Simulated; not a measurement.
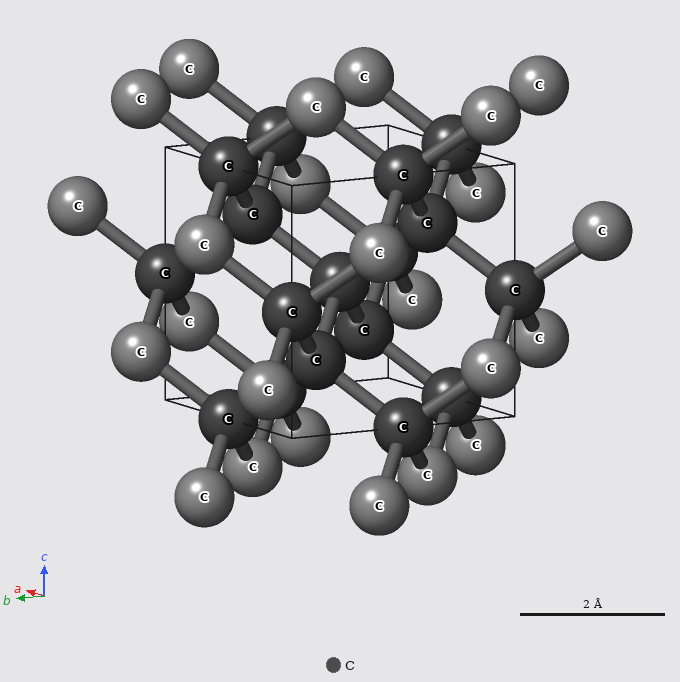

Figure 1. The structure as given in the input (ball-and-stick view of the cell 4 times as large as that of the calculation, set on its symmetry axes, seen at an oblique angle; neighbours outside the cell are drawn fainter).

## Single-point calculation of C

C (Fd-3m, 2 atoms in the cell), computed with DFT, r2SCAN, plane waves, PAW, no spin polarisation.

The structure derives from an entry of the Crystallography Open Database. Some settings of this run were made unusual or wrong on purpose.

The input
```yaml
crystal:
  lattice:
    - [0.0, 1.78344, 1.78344]
    - [1.78344, 0.0, 1.78344]
    - [1.78344, 1.78344, 0.0]
  atoms:
    - { symbol: C, position: [0.5, 0.5, 0.5] }
    - { symbol: C, position: [0.75, 0.75, 0.75] }
hamiltonian:
  xc: r2scan
  pseudopotentials: { kind: paw }
basis:
  ecutwfc: 500
kpoints:
  mp_grid: { grid: [12, 12, 12] }
scf:
  occupations: { method: gaussian, width: 0.05 }
  lower_state_search: "off"
  convergence: { dr2_threshold: "1e-2 eV" }
output:
  forces: true
  stress: true
```

Command:
```bash
dft run input.yaml --threads 2 --pin off --max-ram 5120MiB --backend cpu --events-out ev --progress --plain --runs-dir out
```

Output
```
Warning: scf.convergence.dr2_threshold = 1e-2 eV is looser than this run's default, which is 1e-7 eV or tighter. The error in the forces grows as the threshold's square root, so leave the key out unless less accurate forces are enough
Warning: output.stress: scf.convergence.dr2_threshold = 1e-2 eV is looser than the 2e-10 eV advised for a printed stress (1e-10 eV for each atom of the cell: 2). What an SCF threshold leaves in a stress goes as its square root, and in the free energy as the threshold itself, and one threshold admits the most on a small cell: of the crystals measured, under no hybrid functional and no lock of the moments, on runs that ended without the residual-converged pass, on stresses that held no estimate of that error, the worst erred by over 100 MPa in a component at 1e-7 eV an atom and by under 5 at 1e-10. Set scf.convergence.dr2_threshold to 2e-10 eV or tighter. The threshold is an SCF's pass mark: one that does not reach it within its budget of iterations ends unconverged, or closes short of it on a stop that the run arms, and scf.convergence.dr2_threshold's page says what that costs each kind of run
Engine: dft, aarch64-unknown-linux-gnu
Pseudopotentials: kind: paw
Pseudopotential: C, paw, valence charge 4, recommended cutoff 500 eV (meta_gga), C.paw
Functional definition: r2SCAN
  parameter k0 = 0.174
  parameter k1 = 0.065
  parameter a1 = 4.9479
  exchange = r2scan_x(k0 = k0, k1 = k1, a1 = a1)
  correlation = r2scan_c
Crystal: 2 atoms, lattice volume = 11.345 Å³
Basis set: ecut = 500 eV, 283 PW (Γ), exchange–correlation on 80×80×80 points (64 copies of the dense FFT grid, shifted against one another)
Bands: 8, of which v1, the nominal top of the filled ones, is band 4 counted from 1 (3 counted from 0)
Symmetry: 48 space group operations
Space group: Fd-3m (ITA 227), of the structure as read, at distance tolerance 2.2e-5 Å
k-points: 72 of 1728
Non-local potential: C, projectors of the file, l = 0: 2, l = 1: 2, l = 2: 1
PAW form: soft (Blöchl's): semilocal exchange-correlation on the pseudo side does not see the compensation charge
PAW frozen core: C, regenerated for the run's functional (the file was generated under x = pbe(κ = 0.804, μ = 0.2195149727645171), c = pbe(β = 0.06672455060314922))
PAW one-centre angular grid: C, 302 points (default); XC on 239 of its mesh's 2573 points in the sphere
Initial density: superposition of atomic densities (neutral atoms: chi_scale 0, normalization atom), corrected by the library's trained network
Initial wavefunctions: pseudopotential atomic-orbital guess
Functional: x = r2scan, c = r2scan; τ floored in thin density (d = 2e-4 eV/Å³)
SCF iter   1: F=-503.109346 eV  HF=-503.055274 eV  |F-HF|=5.41e-2  |Δ(HF+E_count)|=         —  Δρ=8.85e-3  dr2=2.39e-3  dr2_τ=3.81e-1  ethr=1.77e-3  ⟨swp⟩=5.0  Hψ=3864  notcnv=0
preconditioner: auto → none  [insulator: Δε(μ)=4.317 eV  Ē_g=20.782 eV  σ=0.050 eV  W_gap=1.00  n_scr=0 (ndim 8)  ℏωp=31.2 eV  f_vac=0.000  D(μ)=0.00/eV (n_scr^D=0)  ε∞_Penn≈3.3]
SCF iter   2: F=-503.111019 eV  HF=-503.110978 eV  |F-HF|=4.06e-5  |Δ(HF+E_count)|=   5.57e-2  Δρ=5.57e-3  dr2=9.72e-4  dr2_τ=5.76e-5  ethr=2.98e-5  ⟨swp⟩=2.0  Hψ=2867  notcnv=0
iter 3 did not close the SCF: its close was put off for the readings that it lacked (scf_convergence_deferred on its scf_iter line)
SCF iter   3: F=-503.111034 eV  HF=-503.111004 eV  |F-HF|=3.03e-5  |Δ(HF+E_count)|=   2.54e-5  Δρ=1.85e-3  dr2=1.15e-4  dr2_τ=1.60e-5  ethr=1.22e-5  ⟨swp⟩=2.0  Hψ=817  notcnv=0
iter 4 did not close the SCF: its close was put off for the readings that it lacked (scf_convergence_deferred on its scf_iter line)
SCF iter   4: F=-503.111040 eV  HF=-503.111038 eV  |F-HF|=1.95e-6  |Δ(HF+E_count)|=   3.39e-5  Δρ=3.80e-4  dr2=4.85e-6  dr2_τ=3.15e-7  ethr=1.44e-6  ⟨swp⟩=1.4  Hψ=654  notcnv=0
iter 5 did not close the SCF: its close was put off for the readings that it lacked (scf_convergence_deferred on its scf_iter line)
SCF iter   5: F=-503.111040 eV  HF=-503.111040 eV  |F-HF|=1.51e-7  |Δ(HF+E_count)|=   2.05e-6  Δρ=9.30e-5  dr2=2.93e-7  dr2_τ=3.24e-8  ethr=6.06e-8  ⟨swp⟩=1.5  Hψ=674  notcnv=0
SCF iter   6: F=-503.111040 eV  HF=-503.111040 eV  |F-HF|=7.45e-10  |Δ(HF+E_count)|=   1.76e-7  Δρ=5.34e-6  dr2=9.32e-10  dr2_τ=1.36e-10  ethr=3.67e-9  ⟨swp⟩=1.0  Hψ=1722  notcnv=0
SCF 1 converged in 6 iterations: F = -503.111040 eV  dr2 = 9.32e-10
  greatest PAW one-centre occupation: 0.658 electrons in one spin orbital (limit 2), on the C atom at site 1 (counted from 0), in its partial waves of l = 0
```

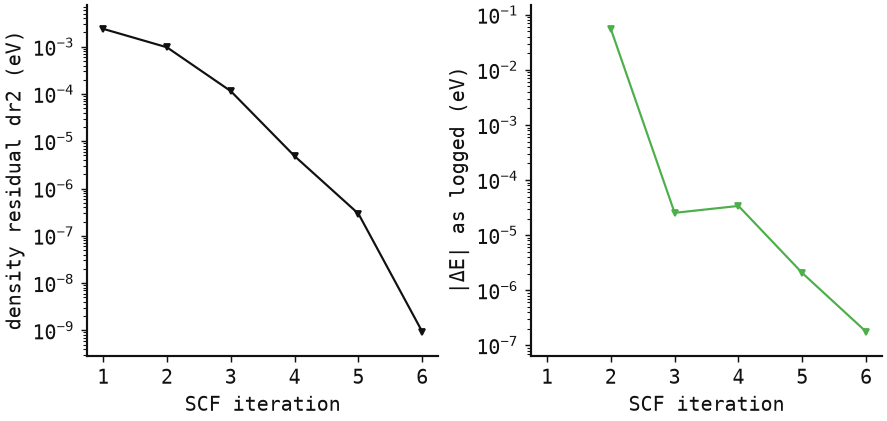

Figure 2. Convergence of the self-consistent field: density residual dr2 and size of the energy change against the SCF iteration. The residual falls at every step.

```
SCF converged after 6 iterations
Free energy (F): -503.111040 eV
Harris-Foulkes:  -503.111040 eV  (|F-HF|=7.45e-10)
Internal energy: -503.111040 eV  (E = F + TS)
E sigma→0 (E₀):  -503.111040 eV
Fermi energy:    15.472092 eV
--- Per-component energies (eV) ---
  E_band       = 30.255353
  E_kinetic    = 184.126927
  E_local      = -121.145457  (includes V_loc(G=0)·N_el)
  E_nonlocal   = 52.517700
  E_hartree    = 26.679600
  E_xc         = -95.858406
  E_vxc        = -132.460313  (∫ρ·V_xc dr)
  E_paw        = -201.434158  (= ΣΔE_a)
  E_vpaw       = -13.132819  (= ΣTr[D̂ρ^β])
  E_aug_tail   = 0.000008  (compensation charges beyond the density's cutoff)
  E_vtau       = 6.990179  (kinetic-family band-sum trace: ∫τ·v_τ [+ j·A + Jᵃ·Aᵃ] dr)
  E_ewald      = -347.947706
  E_core_change = -0.049547  (= ΣΔE_core)
  E_smearing   = -0.000000  (= −TS)
  E_closure    = -0.000000  (closes the sum)
  Σ components = -503.111040   (vs F -503.111040, Δ=0.00e0)
--- Forces (eV/Å), atoms counted from 1 ---
  atom   1  C     -0.00000000     0.00000000    -0.00000000
  atom   2  C     -0.00000000     0.00000000    -0.00000000
  max |Σ_I F_I| component: 1.34e-16 eV/Å
--- Stress (GPa, compression-positive) ---
       -2.472895      -0.000000      -0.000000
        0.000000      -2.472895      -0.000000
        0.000000      -0.000000      -2.472895
  P = ⅓ Tr σ = -2.4729 GPa (-24.729 kbar)
```

Outcome

| quantity | value |
| --- | --- |
| outcome | converged |
| space group (tolerance 0.01 Å) | Fd-3m (227) |
| electrons treated | 8 |
| free energy | −503.1110 eV |
| Fermi energy | 15.472 eV |
| pressure | −2.47 GPa |
| largest force (length of the vector) | under 0.001 eV/Å |
| hardware | 2 threads of Arm Neoverse V2, 24 GiB of memory available, shared host |
| wall time | 0.63 s (CPU time 1.1 s) |
| peak memory | 0.28 GiB |

Some settings of this run were drawn to be unusual or wrong. It converged; results that depend on the unusual settings are not reference values. The program warns: the SCF threshold is loose for the printed forces; the SCF threshold is looser than advised for the printed stress.
